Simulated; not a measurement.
**Run report: C₄H₁₁Al, single-point calculation**

The run: single-point calculation of C₄H₁₁Al. Method and program: RKS wB97X-V/pcseg-2.

Some settings of this run were made unusual or wrong on purpose. The geometry comes from this level: PBE0-D4/def2-TZVP. Figures and captions count atoms from 1; the log counts them from 0 in places.

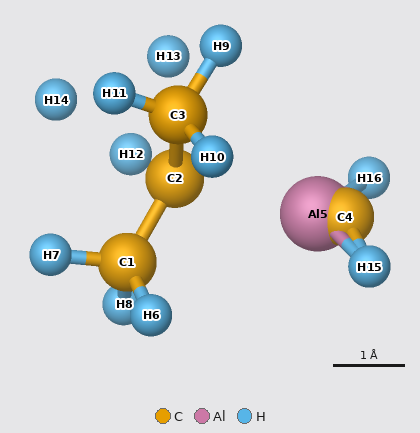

*The input geometry (ball-and-stick view, seen at a tilt; atoms are numbered from 1 in the order of the input). Sticks mark near contacts.*

**The input**
```yaml
crystal:
  periodic: [false, false, false]
  atoms:
    - {symbol: C, position_ang: [-0.462372, 0.605896, -1.244608]}
    - {symbol: C, position_ang: [0.003519, -0.020560, -0.086374]}
    - {symbol: C, position_ang: [1.474018, 0.373513, 0.172214]}
    - {symbol: C, position_ang: [-1.063747, 1.104357, 1.848831]}
    - {symbol: Al, position_ang: [-1.063747, 0.804357, 1.548831]}
    - {symbol: H, position_ang: [-0.527424, 1.730740, -1.382896]}
    - {symbol: H, position_ang: [0.024324, 0.284450, -2.198994]}
    - {symbol: H, position_ang: [-1.568743, 0.189963, -1.404520]}
    - {symbol: H, position_ang: [1.780784, -0.193145, 1.186707]}
    - {symbol: H, position_ang: [1.519483, 1.498300, 0.227449]}
    - {symbol: H, position_ang: [2.146364, 0.104160, -0.551011]}
    - {symbol: H, position_ang: [-0.977033, -1.890976, -0.210004]}
    - {symbol: H, position_ang: [0.272085, -2.048378, 0.782595]}
    - {symbol: H, position_ang: [0.531366, -1.995823, -0.965353]}
    - {symbol: H, position_ang: [-0.997009, 2.313785, 1.721262]}
    - {symbol: H, position_ang: [-1.881910, -0.249462, 2.625929]}
basis:
  gaussian: {orbitals: pcseg-2}
hamiltonian: {xc: {name: wB97X-V}}
output: {forces: true}
```

Hardware: 4 threads of Arm Neoverse V1, 23 GiB of memory available, shared host.

Command:
```bash
dft run in.yaml --threads 4 --pin off --events-out ev --progress --plain --max-ram 10444MiB
```

**The program's output**
```
Functional definition: wB97X-V
  name "wB97X-V"
  cite "Mardirossian & Head-Gordon, Phys. Chem. Chem. Phys. 16, 9904 (2014) doi:10.1039/C3CP54374A"
  cite "Becke, J. Chem. Phys. 107, 8554 (1997) doi:10.1063/1.475007"
  cite "Vydrov & Van Voorhis, J. Chem. Phys. 133, 244103 (2010) doi:10.1063/1.3521275"
  parameter omega = 0.3/bohr
  parameter cx = 0.167
  parameter cx1 = 0.603
  parameter cx2 = 1.194
  parameter css0 = 0.556
  parameter css1 = -0.257
  parameter cos0 = 1.219
  parameter cos1 = -1.850
  parameter b = 6.0
  parameter c = 0.01
  exchange = spin_sum(e_x_unif_sr(omega)*poly(b97_u_x, 1 - cx, cx1, cx2)) + cx*exact_x_sr(omega) + exact_x_lr(omega)
  correlation = spin_sum(e_c_pw_same_spin*poly(b97_u_same, css0, css1))
      + integral(e_c_pw_opposite_spin*poly(b97_u_opposite, cos0, cos1)) + vv10(b, c)
1475 factors; their error is unknown
430 factors; integrals over basis functions are off by at most 1.1e-5 eV
mean field evaluation 1: about -10484.5457 eV, gradient 1.3e2 eV
mean field evaluation 2: about -10366.6251 eV, gradient 1.8e2 eV
mean field evaluation 4: about -10509.8812 eV, gradient 3.2e1 eV
mean field evaluation 8: about -10514.5974 eV, gradient 2.0e0 eV
mean field evaluation 16: about -10514.7448 eV, gradient 5.9e-1 eV
mean field evaluation 32: about -10514.7455 eV, gradient 4.7e-5 eV
a density is far from that of the atoms, so the factors are made again for it
1814 factors; integrals over basis functions are off by at most 2.1e-3 eV
430 factors; integrals over basis functions are off by at most 1.1e-5 eV
mean field -10514.74593902 eV, -386.4097861084 hartree, gradient 2.9e-5 eV, S^2 0.000000; 0 other end points of the search recorded, 0 dependent functions left out
the calculation of the forces begins
reference -10514.74593588 eV, -386.4097859930 hartree; 24, 24 occupied and 284, 284 virtual orbitals, 1814 factors
Total energy: -10514.74593588 eV, -386.4097859930 hartree
Atom 0 at    -0.462372     0.605896    -1.244608 Å, force    -4.661744     0.137197    -5.458124 eV/Å
Atom 1 at     0.003519    -0.020560    -0.086374 Å, force    -2.357158     3.238108     5.588799 eV/Å
Atom 2 at     1.474018     0.373513     0.172214 Å, force    -1.623138    -1.676202     4.306163 eV/Å
Atom 3 at    -1.063747     1.104357     1.848831 Å, force     2.082397  1756.380466  1753.198241 eV/Å
Atom 4 at    -1.063747     0.804357     1.548831 Å, force    -1.963894 -1755.103313 -1749.916717 eV/Å
Atom 5 at    -0.527424     1.730740    -1.382896 Å, force     0.387930    -0.941799     0.653425 eV/Å
Atom 6 at     0.024324     0.284450    -2.198994 Å, force     0.175583    -0.048094     0.445294 eV/Å
Atom 7 at    -1.568743     0.189963    -1.404520 Å, force     1.853482     1.380577     0.011923 eV/Å
Atom 8 at     1.780784    -0.193145     1.186707 Å, force    -0.109509     1.730621    -2.011610 eV/Å
Atom 9 at     1.519483     1.498300     0.227449 Å, force    -0.185872    -1.084193     0.430423 eV/Å
Atom 10 at     2.146364     0.104160    -0.551011 Å, force     1.700994    -1.081247    -2.190783 eV/Å
Atom 11 at    -0.977033    -1.890976    -0.210004 Å, force     1.629284     3.329680     1.133034 eV/Å
Atom 12 at     0.272085    -2.048378     0.782595 Å, force     0.637682    -0.945081    -3.738296 eV/Å
Atom 13 at     0.531366    -1.995823    -0.965353 Å, force     1.252716    -2.159640     2.349156 eV/Å
Atom 14 at    -0.997009     2.313785     1.721262 Å, force     0.931350    -1.479628    -2.791441 eV/Å
Atom 15 at    -1.881910    -0.249462     2.625929 Å, force     0.249896    -1.677452    -2.009488 eV/Å
Dipole moment:     0.171483     0.645426    -0.305929 e Å
```

**Outcome**

| quantity | value |
| --- | --- |
| outcome | converged |
| total energy | −10514.7459 eV |
| SCF solution under orbital rotations | stable |
| largest force (length of the vector) | 2481.649 eV/Å |
| dipole moment | 3.53 D |
| wall time | 32 s (CPU time 2 min) |
| peak memory | 1.3 GiB |

**Diagnosis**

A setting was made wrong on purpose: two atoms are placed far too close. The program still converged, but the numbers can't be taken as results for the intended system.
